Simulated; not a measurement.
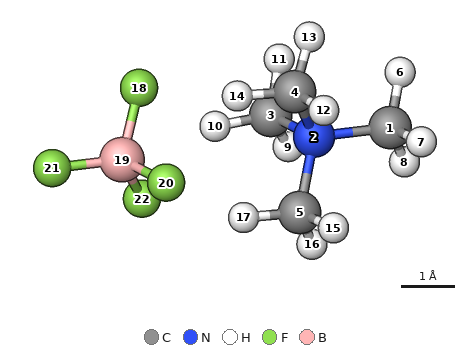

The structure as given in the input (ball-and-stick view, seen at a tilt; atoms are numbered from 1 in the order of the input).

# C4H12BF4N: single-point calculation

The run: single-point calculation of C4H12BF4N (tetramethylammonium tetrafluoroborate), multiplicity 3. Method and program: UKS PBE-D4/def2-TZVP.

The geometry comes from this level: PBE-D4/def2-SVP.

## The program's output
```
Functional definition: PBE
  name "PBE"
  cite "Perdew, Burke & Ernzerhof, Phys. Rev. Lett. 77, 3865 (1996) doi:10.1103/PhysRevLett.77.3865"
  parent pbe
  parameter kappa = 0.804
  parameter beta = 0.06672455060314922
  exchange = pbe_x(kappa = kappa, mu = beta*pi^2/3)
  correlation = pbe_c(beta = beta)
these checks for a lower state are left out or cut short: starts
2196 factors; their error is unknown
mean field evaluation 1: about -17363.1321 eV, gradient 1.0e1 eV
mean field evaluation 2: about -17363.3638 eV, gradient 2.5e-1 eV
mean field evaluation 4: about -17363.0959 eV, gradient 6.6e0 eV
mean field evaluation 8: about -17363.3047 eV, gradient 8.6e-1 eV
mean field evaluation 16: about -17363.3089 eV, gradient 1.5e-5 eV
mean field -17363.30885582 eV, -638.0898311779 hartree, gradient 2.2e-6 eV, S^2 2.001438; 0 other end points of the search recorded, 0 dependent functions left out
reference -17363.30892094 eV, -638.0898335709 hartree; 43, 41 occupied and 339, 341 virtual orbitals, 2196 factors
Total energy: -17363.81864142 eV, -638.1085654532 hartree
Checks for a lower state left out: starts
```

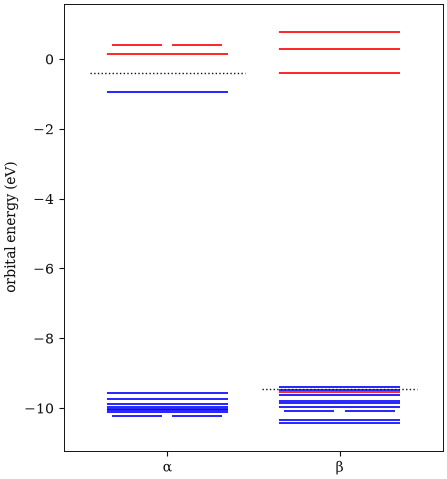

Orbital energies near the frontier for α and β spins; the dotted line parts filled from empty levels, and levels within 0.02 eV of each other stand side by side. α: highest filled −0.94 eV, lowest empty 0.14 eV, 1.08 eV apart; β: highest filled −9.38 eV, lowest empty −9.53 eV, −0.15 eV apart.

The run was set up as follows.

## Input
```yaml
crystal:
  periodic: [false, false, false]
  atoms:
    - {symbol: C, position_ang: [-0.822131, -0.610930, -2.112454]}
    - {symbol: N, position_ang: [-0.294413, -0.221731, -0.768692]}
    - {symbol: C, position_ang: [1.110440, -0.745198, -0.600583]}
    - {symbol: C, position_ang: [-1.174071, -0.805209, 0.309584]}
    - {symbol: C, position_ang: [-0.280657, 1.281850, -0.645876]}
    - {symbol: H, position_ang: [-0.800084, -1.711959, -2.206361]}
    - {symbol: H, position_ang: [-1.861542, -0.248155, -2.211993]}
    - {symbol: H, position_ang: [-0.190335, -0.156079, -2.896978]}
    - {symbol: H, position_ang: [1.724147, -0.361401, -1.435793]}
    - {symbol: H, position_ang: [1.500745, -0.382610, 0.370069]}
    - {symbol: H, position_ang: [1.076156, -1.849231, -0.625599]}
    - {symbol: H, position_ang: [-2.178165, -0.352930, 0.220984]}
    - {symbol: H, position_ang: [-1.230233, -1.897967, 0.153328]}
    - {symbol: H, position_ang: [-0.721267, -0.572795, 1.292786]}
    - {symbol: H, position_ang: [-1.308000, 1.652074, -0.815333]}
    - {symbol: H, position_ang: [0.404823, 1.684879, -1.413329]}
    - {symbol: H, position_ang: [0.067287, 1.544031, 0.371719]}
    - {symbol: F, position_ang: [0.919914, -0.659916, 2.501006]}
    - {symbol: B, position_ang: [1.009795, 0.762363, 2.643332]}
    - {symbol: F, position_ang: [-0.295959, 1.293053, 2.397030]}
    - {symbol: F, position_ang: [1.484301, 1.123048, 3.882739]}
    - {symbol: F, position_ang: [1.859269, 1.234804, 1.590404]}
basis:
  gaussian: {orbitals: def2-TZVP, initial_orbitals: start.molden}
magnetization: {spin_polarized: true, initial_magnetization: 2}
hamiltonian: {xc: pbe, dispersion: d4}
scf: {omitted_lower_state_checks: [starts]}
output: {orbitals: {seedname: orbitals}}
```

Launch command:
```bash
dft run in.yaml --threads 4 --pin off --events-out ev --progress --plain --max-ram 6963MiB
```

## Key numbers

```tsv
quantity	value
outcome	converged
total energy	−17363.8186 eV
mean-field energy	−17363.3089 eV
dispersion energy	−0.5097 eV
⟨S²⟩	2.001
SCF solution under orbital rotations	stable
HOMO (either spin)	−0.94 eV
LUMO (either spin)	−9.53 eV
hardware	4 threads of Arm Neoverse V2, 23 GiB of memory available, shared host
wall time	43 s (CPU time 2.7 min)
peak memory	2 GiB
```
